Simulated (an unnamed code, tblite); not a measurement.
# The cluster OsO₂: which spin state is lowest

Is the singlet the ground state of the cluster OsO₂? Other spin states are computed and compared level by level.

Computed with the unnamed code, Gaussian basis. Level: as each input shows.

Plan: triplet, relaxed (GFN1-xTB, GFN2-xTB, PBE0-D4/def2-TZVP, PBE-D4/def2-TZVP, r2SCAN-D4/def2-TZVP, B3LYP-D4/def2-TZVP, HSE06-D4/def2-TZVP, r2SCAN0-D4/def2-TZVP, BHLYP-D4/def2-TZVP, B97M-V/def2-TZVP, CCSD(T)/def2-TZVPP, MP2/def2-TZVP, RPA/def2-TZVP); quintet, relaxed (GFN1-xTB, GFN2-xTB, PBE0-D4/def2-TZVP, PBE-D4/def2-TZVP, r2SCAN-D4/def2-TZVP, B3LYP-D4/def2-TZVP, HSE06-D4/def2-TZVP, r2SCAN0-D4/def2-TZVP, BHLYP-D4/def2-TZVP, B97M-V/def2-TZVP, CCSD(T)/def2-TZVPP, MP2/def2-TZVP, RPA/def2-TZVP); broken-symmetry singlet, at the geometry of the singlet (PBE0-D4/def2-TZVP, PBE-D4/def2-TZVP, r2SCAN-D4/def2-TZVP); the singlet's energies come from earlier runs.

## Step 1: The relaxed structure

The singlet was relaxed beforehand with r2SCAN-D4/def2-TZVP. At that level it is the lowest of the isomers that a small search found.

3 atoms, charge 0, spin multiplicity 1.

Atoms are counted from 1 here; the program's logs count them from 0.

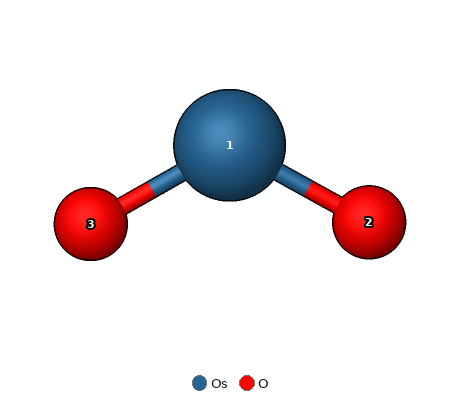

The geometry (osmium blue, oxygen red); atoms are numbered from 1 in the order of the file.

Geometry (Å):

```xyz
3
O2Os
Os   -0.02174    0.30904    0.45110
O    -1.17208   -0.89405    0.22408
O     1.19382    0.58501   -0.67518
```

Os takes a core potential in the def2 sets. No spin-orbit coupling is included.

## Step 2: Relaxing the triplet

File in.yaml:

```yaml
crystal:
  periodic: [false, false, false]
  atoms:
    - {symbol: Os, position_ang: [-0.021744, 0.309044, 0.451096]}
    - {symbol: O, position_ang: [-1.172078, -0.894051, 0.224079]}
    - {symbol: O, position_ang: [1.193822, 0.585007, -0.675176]}
basis:
  gaussian: {orbitals: def2-TZVP}
magnetization: {spin_polarized: true, initial_magnetization: 2}
hamiltonian: {xc: r2scan, dispersion: d4}
scf: {omitted_lower_state_checks: [starts]}
output: {orbitals: {seedname: orbitals}}
relax: {f_tol: 0.02, max_steps: 100}
```

Launch:

```bash
$ dft run in.yaml --threads 4 --pin off --events-out ev --progress --plain --max-ram 3916MiB
```

The log of the run (excerpt; [...] marks lines left out):

```text
Functional definition: r2SCAN
  name "r2SCAN"
  cite "Furness, Kaplan, Ning, Perdew & Sun, J. Phys. Chem. Lett. 11, 8208 (2020) doi:10.1021/acs.jpclett.0c02405"
  cite "Furness, Kaplan, Ning, Perdew & Sun, J. Phys. Chem. Lett. 11, 9248 (2020) doi:10.1021/acs.jpclett.0c03077"
  parent r2scan
[...]
654 factors; their error is unknown
[...]
mean field -6562.08014432 eV, -241.1519973661 hartree, gradient 1.2e-5 eV, S^2 2.006429; 0 other end points of the search recorded, 0 dependent functions left out
[...]
reference -6562.08016096 eV, -241.1519979774 hartree; 17, 15 occupied and 85, 87 virtual orbitals, 654 factors
[...]
654 factors; their error is unknown
mean field -6562.17749859 eV, -241.1555750695 hartree, gradient 2.2e-5 eV, S^2 2.007186; 0 other end points of the search recorded, 0 dependent functions left out
[...]
reference -6562.17751499 eV, -241.1555756724 hartree; 17, 15 occupied and 85, 87 virtual orbitals, 654 factors
Total energy: -6562.18801124 eV, -241.1559614022 hartree
Atom 0 at    -0.018110     0.257399     0.375713 Å, force     0.000915    -0.013002    -0.018979 eV/Å
Atom 1 at    -1.241257    -0.910341     0.287374 Å, force     0.017411     0.017672     0.002698 eV/Å
Atom 2 at     1.259368     0.652941    -0.663088 Å, force    -0.018326    -0.004669     0.016281 eV/Å
Dipole moment:    -0.015704     0.223205     0.325801 e Å
Checks for a lower state left out: starts
```

Run time: 19 s. Hardware: 4 threads of AMD EPYC 7R43, shared host.

Relaxation path:

```
step  energy from step 1 (eV)  largest force component (eV/Å)
   1                   0.0000                          0.6422
   2                  -0.0805                          0.3606
   3                  -0.0970                          0.0894
   4                  -0.0973                          0.0190
```

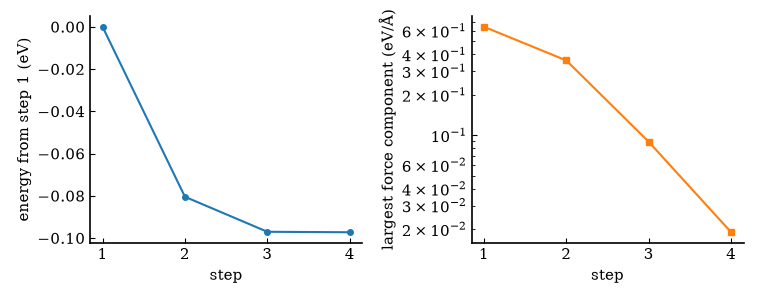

Energy and force, step by step.

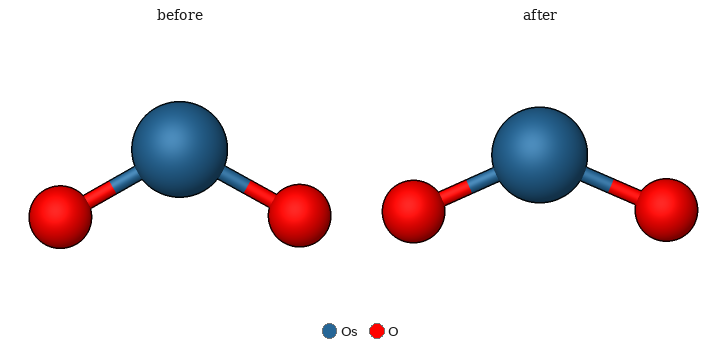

Before and after, at one scale.

Close pairs (by a distance rule), those that changed most:

```
  bond  before (Å)  after (Å)  change (Å)
Os1–O3       1.680      1.693      +0.013
Os1–O2       1.680      1.693      +0.013
```

## Step 3: Triplet, GFN1-xTB

Tight binding, by tblite at 300 K electronic temperature and without a spin-polarisation term:

```python
tblite.interface.Calculator('GFN1-xTB', numbers, positions, charge=0, uhf=2).singlepoint()
```

Energy -341.0238 eV.

## Step 4: Triplet, GFN2-xTB

Tight binding, by tblite at 300 K electronic temperature and without a spin-polarisation term:

```python
tblite.interface.Calculator('GFN2-xTB', numbers, positions, charge=0, uhf=2).singlepoint()
```

Energy -307.3998 eV.

## Step 5: Triplet, PBE0-D4/def2-TZVP

start.molden holds the orbitals of an earlier run on this state, given as this run's starting guess.

File in.yaml:

```yaml
crystal:
  periodic: [false, false, false]
  atoms:
    - {symbol: Os, position_ang: [-0.018110, 0.257399, 0.375713]}
    - {symbol: O, position_ang: [-1.241257, -0.910341, 0.287374]}
    - {symbol: O, position_ang: [1.259368, 0.652941, -0.663088]}
basis:
  gaussian: {orbitals: def2-TZVP, initial_orbitals: start.molden}
magnetization: {spin_polarized: true, initial_magnetization: 2}
hamiltonian: {xc: pbe0, dispersion: d4}
output: {orbitals: {seedname: orbitals}}
```

The command is unchanged.

The log of the run (excerpt; [...] marks lines left out):

```text
Functional definition: PBE0
  name "PBE0"
  cite "Adamo & Barone, J. Chem. Phys. 110, 6158 (1999) doi:10.1063/1.478522"
  cite "Perdew, Burke & Ernzerhof, Phys. Rev. Lett. 77, 3865 (1996) doi:10.1103/PhysRevLett.77.3865"
  parent pbe
[...]
720 factors; their error is unknown
[...]
mean field -6557.70458081 eV, -240.9911983731 hartree, gradient 3.1e-6 eV, S^2 2.005706; 5 other end points of the search recorded, 0 dependent functions left out
reference -6557.70460976 eV, -240.9911994370 hartree; 17, 15 occupied and 85, 87 virtual orbitals, 720 factors
Total energy: -6557.74712605 eV, -240.9927618817 hartree
```

Wall time 7.5 s (4 threads of AMD EPYC 7R43, shared host).

HOMO -7.85 eV, LUMO -4.30 eV (over both spins); ⟨S²⟩ 2.006 (pure: 2.00).

## Step 6: Triplet, PBE-D4/def2-TZVP

Changes to in.yaml since step 5:

```diff
@@ -9,3 +9,4 @@
 magnetization: {spin_polarized: true, initial_magnetization: 2}
-hamiltonian: {xc: pbe0, dispersion: d4}
+hamiltonian: {xc: pbe, dispersion: d4}
+scf: {omitted_lower_state_checks: [starts]}
 output: {orbitals: {seedname: orbitals}}
```

Launched as before.

The log of the run (excerpt; [...] marks lines left out):

```text
Functional definition: PBE
  name "PBE"
  cite "Perdew, Burke & Ernzerhof, Phys. Rev. Lett. 77, 3865 (1996) doi:10.1103/PhysRevLett.77.3865"
  parent pbe
[...]
654 factors; their error is unknown
[...]
mean field -6560.38226056 eV, -241.0896012886 hartree, gradient 1.5e-5 eV, S^2 2.004304; 0 other end points of the search recorded, 0 dependent functions left out
reference -6560.38229902 eV, -241.0896027021 hartree; 17, 15 occupied and 85, 87 virtual orbitals, 654 factors
Total energy: -6560.43314444 eV, -241.0914712370 hartree
Checks for a lower state left out: starts
```

Wall time 2.3 s (4 threads of AMD EPYC 7R43, shared host).

HOMO -6.39 eV, LUMO -5.61 eV (over both spins); ⟨S²⟩ 2.004 (pure: 2.00).

## Step 7: Triplet, r2SCAN-D4/def2-TZVP

Changes to in.yaml since step 6:

```diff
@@ -9,3 +9,3 @@
 magnetization: {spin_polarized: true, initial_magnetization: 2}
-hamiltonian: {xc: pbe, dispersion: d4}
+hamiltonian: {xc: r2scan, dispersion: d4}
 scf: {omitted_lower_state_checks: [starts]}
```

Launched as before.

The log of the run (excerpt; [...] marks lines left out):

```text
Functional definition: r2SCAN
  name "r2SCAN"
  cite "Furness, Kaplan, Ning, Perdew & Sun, J. Phys. Chem. Lett. 11, 8208 (2020) doi:10.1021/acs.jpclett.0c02405"
  cite "Furness, Kaplan, Ning, Perdew & Sun, J. Phys. Chem. Lett. 11, 9248 (2020) doi:10.1021/acs.jpclett.0c03077"
  parent r2scan
[...]
654 factors; their error is unknown
[...]
mean field -6562.17749860 eV, -241.1555750698 hartree, gradient 3.3e-6 eV, S^2 2.007186; 0 other end points of the search recorded, 0 dependent functions left out
reference -6562.17751500 eV, -241.1555756727 hartree; 17, 15 occupied and 85, 87 virtual orbitals, 654 factors
Total energy: -6562.18801125 eV, -241.1559614025 hartree
Checks for a lower state left out: starts
```

Wall time 7.5 s (4 threads of AMD EPYC 7R43, shared host).

Report: HOMO -6.74 eV, LUMO -5.18 eV (over both spins); ⟨S²⟩ 2.007 (pure: 2.00).

## Step 8: Triplet, B3LYP-D4/def2-TZVP

Changes to in.yaml since step 7:

```diff
@@ -9,3 +9,3 @@
 magnetization: {spin_polarized: true, initial_magnetization: 2}
-hamiltonian: {xc: r2scan, dispersion: d4}
+hamiltonian: {xc: {name: B3LYP}, dispersion: d4}
 scf: {omitted_lower_state_checks: [starts]}
```

Launched as before.

The log of the run (excerpt; [...] marks lines left out):

```text
Functional definition: B3LYP
  name "B3LYP"
  cite "Stephens, Devlin, Chabalowski & Frisch, J. Phys. Chem. 98, 11623 (1994) doi:10.1021/j100096a001"
  cite "Becke, Phys. Rev. A 38, 3098 (1988) doi:10.1103/PhysRevA.38.3098"
  cite "Lee, Yang & Parr, Phys. Rev. B 37, 785 (1988) doi:10.1103/PhysRevB.37.785"
  cite "Vosko, Wilk & Nusair, Can. J. Phys. 58, 1200 (1980) doi:10.1139/p80-159"
[...]
701 factors; their error is unknown
[...]
mean field -6563.26997595 eV, -241.1957228720 hartree, gradient 2.9e-6 eV, S^2 2.004179; 0 other end points of the search recorded, 0 dependent functions left out
reference -6563.27017710 eV, -241.1957302643 hartree; 17, 15 occupied and 85, 87 virtual orbitals, 701 factors
Total energy: -6563.35439173 eV, -241.1988250945 hartree
Checks for a lower state left out: starts
```

Run time: 3.6 s. Hardware: 4 threads of AMD EPYC 7R43, shared host.

Report: HOMO -7.65 eV, LUMO -4.80 eV (over both spins); ⟨S²⟩ 2.004 (pure: 2.00).

## Step 9: Triplet, HSE06-D4/def2-TZVP

Changes to in.yaml since step 8:

```diff
@@ -9,3 +9,3 @@
 magnetization: {spin_polarized: true, initial_magnetization: 2}
-hamiltonian: {xc: {name: B3LYP}, dispersion: d4}
+hamiltonian: {xc: hse06, dispersion: d4}
 scf: {omitted_lower_state_checks: [starts]}
```

Same command.

The log of the run (excerpt; [...] marks lines left out):

```text
Functional definition: HSE06
  name "HSE06"
  cite "Heyd, Scuseria & Ernzerhof, J. Chem. Phys. 118, 8207 (2003) doi:10.1063/1.1564060"
  cite "Krukau, Vydrov, Izmaylov & Scuseria, J. Chem. Phys. 125, 224106 (2006) doi:10.1063/1.2404663"
  cite "Heyd & Scuseria, J. Chem. Phys. 120, 7274 (2004) doi:10.1063/1.1668634"
  cite "Ernzerhof & Perdew, J. Chem. Phys. 109, 3313 (1998) doi:10.1063/1.476928"
[...]
720 factors; their error is unknown
54 factors; integrals over basis functions are off by at most 9.1e-6 eV
[...]
mean field -6557.53953290 eV, -240.9851329742 hartree, gradient 1.3e-5 eV, S^2 2.005782; 0 other end points of the search recorded, 0 dependent functions left out
reference -6557.53957148 eV, -240.9851343920 hartree; 17, 15 occupied and 85, 87 virtual orbitals, 720 factors
Total energy: -6557.57970943 eV, -240.9866094344 hartree
Checks for a lower state left out: starts
```

Wall time 4.2 s (4 threads of AMD EPYC 7R43, shared host).

From the report: HOMO -7.44 eV, LUMO -4.69 eV (over both spins); ⟨S²⟩ 2.006 (pure: 2.00).

## Step 10: Triplet, r2SCAN0-D4/def2-TZVP

Changes to in.yaml since step 9:

```diff
@@ -9,3 +9,3 @@
 magnetization: {spin_polarized: true, initial_magnetization: 2}
-hamiltonian: {xc: hse06, dispersion: d4}
+hamiltonian: {xc: {name: r2SCAN0}, dispersion: d4}
 scf: {omitted_lower_state_checks: [starts]}
```

Launched as before.

The log of the run (excerpt; [...] marks lines left out):

```text
Functional definition: r2SCAN0
  name "r2SCAN0"
  cite "Bursch, Neugebauer, Ehlert & Grimme, J. Chem. Phys. 156, 134105 (2022) doi:10.1063/5.0086040"
  cite "Furness, Kaplan, Ning, Perdew & Sun, J. Phys. Chem. Lett. 11, 8208 (2020) doi:10.1021/acs.jpclett.0c02405"
  cite "Furness, Kaplan, Ning, Perdew & Sun, J. Phys. Chem. Lett. 11, 9248 (2020) doi:10.1021/acs.jpclett.0c03077"
  parent r2scan
[...]
720 factors; their error is unknown
[...]
mean field -6558.90384799 eV, -241.0352706287 hartree, gradient 2.0e-6 eV, S^2 2.007889; 0 other end points of the search recorded, 0 dependent functions left out
reference -6558.90386060 eV, -241.0352710924 hartree; 17, 15 occupied and 85, 87 virtual orbitals, 720 factors
Total energy: -6558.91686365 eV, -241.0357489456 hartree
Checks for a lower state left out: starts
```

It took 7.5 s on 4 threads of AMD EPYC 7R43, shared host.

HOMO -8.12 eV, LUMO -4.06 eV (over both spins); ⟨S²⟩ 2.008 (pure: 2.00).

## Step 11: Triplet, BHLYP-D4/def2-TZVP

Changes to in.yaml since step 10:

```diff
@@ -9,3 +9,3 @@
 magnetization: {spin_polarized: true, initial_magnetization: 2}
-hamiltonian: {xc: {name: r2SCAN0}, dispersion: d4}
+hamiltonian: {xc: {name: BHLYP}, dispersion: d4}
 scf: {omitted_lower_state_checks: [starts]}
```

The command is unchanged.

The log of the run (excerpt; [...] marks lines left out):

```text
Functional definition: BHLYP
  name "BHLYP"
  cite "Becke, J. Chem. Phys. 98, 1372 (1993) doi:10.1063/1.464304"
  cite "Becke, Phys. Rev. A 38, 3098 (1988) doi:10.1103/PhysRevA.38.3098"
  cite "Lee, Yang & Parr, Phys. Rev. B 37, 785 (1988) doi:10.1103/PhysRevB.37.785"
[...]
827 factors; their error is unknown
[...]
mean field -6555.52495714 eV, -240.9110986803 hartree, gradient 3.8e-6 eV, S^2 2.006486; 0 other end points of the search recorded, 0 dependent functions left out
reference -6555.52509201 eV, -240.9111036367 hartree; 17, 15 occupied and 85, 87 virtual orbitals, 827 factors
Total energy: -6555.59899841 eV, -240.9138196469 hartree
Checks for a lower state left out: starts
```

Run time: 4 s. Hardware: 4 threads of AMD EPYC 7R43, shared host.

HOMO -9.30 eV, LUMO -3.63 eV (over both spins); ⟨S²⟩ 2.006 (pure: 2.00).

## Step 12: Triplet, B97M-V/def2-TZVP

Changes to in.yaml since step 11:

```diff
@@ -9,3 +9,3 @@
 magnetization: {spin_polarized: true, initial_magnetization: 2}
-hamiltonian: {xc: {name: BHLYP}, dispersion: d4}
+hamiltonian: {xc: {name: B97M-V}}
 scf: {omitted_lower_state_checks: [starts]}
```

Same command.

The log of the run (excerpt; [...] marks lines left out):

```text
Functional definition: B97M-V
  name "B97M-V"
  cite "Mardirossian & Head-Gordon, J. Chem. Phys. 142, 074111 (2015) doi:10.1063/1.4907719"
  cite "Becke, J. Chem. Phys. 107, 8554 (1997) doi:10.1063/1.475007"
  cite "Vydrov & Van Voorhis, J. Chem. Phys. 133, 244103 (2010) doi:10.1063/1.3521275"
  # Of w^i u^j: cxij and so on, Table III.
[...]
  gx(w, u) = cx00 + cx01*u + cx02*u^2 + (cx10 + cx11*u)*w
[...]
      + integral(e_c_pw_mod_opposite_spin*gos(b97_w_opposite, b97_u_opposite)) + vv10(b, c)
[...]
654 factors; their error is unknown
[...]
mean field -6560.97680342 eV, -241.1114503359 hartree, gradient 6.7e-6 eV, S^2 2.008060; 0 other end points of the search recorded, 0 dependent functions left out
reference -6560.97685931 eV, -241.1114523898 hartree; 17, 15 occupied and 85, 87 virtual orbitals, 654 factors
Total energy: -6560.97685931 eV, -241.1114523898 hartree
Checks for a lower state left out: starts
```

Wall time 5.5 s (4 threads of AMD EPYC 7R43, shared host).

HOMO -6.69 eV, LUMO -5.17 eV (over both spins); ⟨S²⟩ 2.008 (pure: 2.00).

## Step 13: Triplet, CCSD(T)/def2-TZVPP

File in.yaml:

```yaml
crystal:
  periodic: [false, false, false]
  atoms:
    - {symbol: Os, position_ang: [-0.018110, 0.257399, 0.375713]}
    - {symbol: O, position_ang: [-1.241257, -0.910341, 0.287374]}
    - {symbol: O, position_ang: [1.259368, 0.652941, -0.663088]}
basis:
  gaussian: {orbitals: def2-TZVPP, initial_orbitals: start.molden}
magnetization: {spin_polarized: true, initial_magnetization: 2}
correlation: {method: ccsd_t}
scf: {omitted_lower_state_checks: [starts, cluster_reference]}
output: {orbitals: {seedname: orbitals}}
```

Launched as before.

The log of the run (excerpt; [...] marks lines left out):

```text
Functional definition: HF
  name "HF"
  cite "Fock, Z. Phys. 61, 126 (1930) doi:10.1007/BF01340294"
  parent pbe
[...]
794 factors; integrals over basis functions are off by at most 6.5e-4 eV
[...]
mean field -6519.37023875 eV, -239.5824372861 hartree, gradient 1.5e-9 eV, S^2 2.676461; 1 other end points of the search recorded, 0 dependent functions left out
[...]
second order -26.89748666 eV of doubles, -0.00000000 eV of singles
cycle   1  -24.01239277 eV  change     2.9e0 eV  update   2.6e-1
[...]
cycle  22  -26.18938433 eV  change    1.2e-6 eV  update   6.7e-6
perturbative correction -1.62320197 eV, -0.0596515723 hartree
WARN: the results are in doubt because among natural orbitals full CI differs from the method by -0.131 eV
Total energy: -6547.18282505 eV, -240.6045309807 hartree
In doubt: among natural orbitals full CI differs from the method by -0.131 eV
Checks for a lower state left out: starts, cluster_reference
```

It took 34 s on 4 threads of AMD EPYC 7R43, shared host; peak memory 1 GiB.

Report: Hartree-Fock HOMO -10.91 eV, LUMO -0.59 eV (over both spins); ⟨S²⟩ 2.676 (pure: 2.00); T1 0.065; the next solution that the search met lies 0.031 eV higher. Doubts: state flagged by the program, large T1 diagnostic, spin contamination.

## Step 14: Triplet, MP2/def2-TZVP

File in.yaml:

```yaml
crystal:
  periodic: [false, false, false]
  atoms:
    - {symbol: Os, position_ang: [-0.018110, 0.257399, 0.375713]}
    - {symbol: O, position_ang: [-1.241257, -0.910341, 0.287374]}
    - {symbol: O, position_ang: [1.259368, 0.652941, -0.663088]}
basis:
  gaussian: {orbitals: def2-TZVP, initial_orbitals: start.molden}
magnetization: {spin_polarized: true, initial_magnetization: 2}
correlation: {method: mp2}
scf: {omitted_lower_state_checks: [starts]}
output: {orbitals: {seedname: orbitals}}
```

The command is unchanged.

The log of the run (excerpt; [...] marks lines left out):

```text
Functional definition: HF
  name "HF"
  cite "Fock, Z. Phys. 61, 126 (1930) doi:10.1007/BF01340294"
  parent pbe
[...]
801 factors; integrals over basis functions are off by at most 5.2e-4 eV
[...]
mean field -6519.15169596 eV, -239.5744059869 hartree, gradient 1.9e-6 eV, S^2 2.682851; 1 other end points of the search recorded, 0 dependent functions left out
2 core orbitals not correlated: weight in the atoms' cores, before any rotation towards them, 1.000 or more for the frozen orbitals, at most 0.000 for the correlated occupied ones
reference -6519.15169596 eV, -239.5744059869 hartree; 15, 13 occupied and 85, 87 virtual orbitals, 801 factors
second order -23.87512015 eV of doubles, -0.00000000 eV of singles
Total energy: -6543.02681612 eV, -240.4518004694 hartree
Checks for a lower state left out: starts
```

Wall time 7.5 s (4 threads of AMD EPYC 7R43, shared host).

Report: Hartree-Fock HOMO -10.90 eV, LUMO -0.60 eV (over both spins); ⟨S²⟩ 2.683 (pure: 2.00); the next solution that the search met lies 0.043 eV higher. Doubts: spin contamination.

## Step 15: Triplet, RPA/def2-TZVP

Changes to in.yaml since step 14:

```diff
@@ -9,4 +9,4 @@
 magnetization: {spin_polarized: true, initial_magnetization: 2}
-correlation: {method: mp2}
+hamiltonian: {xc: pbe}
+correlation: {method: rpa}
 scf: {omitted_lower_state_checks: [starts]}
-output: {orbitals: {seedname: orbitals}}
```

The command is unchanged.

The log of the run (excerpt; [...] marks lines left out):

```text
Functional definition: PBE
  name "PBE"
  cite "Perdew, Burke & Ernzerhof, Phys. Rev. Lett. 77, 3865 (1996) doi:10.1103/PhysRevLett.77.3865"
  parent pbe
[...]
801 factors; integrals over basis functions are off by at most 5.2e-4 eV
[...]
mean field -6560.38219779 eV, -241.0895989822 hartree, gradient 2.0e-6 eV, S^2 2.004304; 0 other end points of the search recorded, 0 dependent functions left out
2 core orbitals not correlated: weight in the atoms' cores, before any rotation towards them, 1.000 or more for the frozen orbitals, at most 0.000 for the correlated occupied ones
reference -6517.03969824 eV, -239.4967915022 hartree; 15, 13 occupied and 85, 87 virtual orbitals, 801 factors
Total energy: -6552.52011874 eV, -240.8006729059 hartree
Checks for a lower state left out: starts
```

It took 3.7 s on 4 threads of AMD EPYC 7R43, shared host.

⟨S²⟩ 2.004 (pure: 2.00).

(Continued in part 2 of 3.)
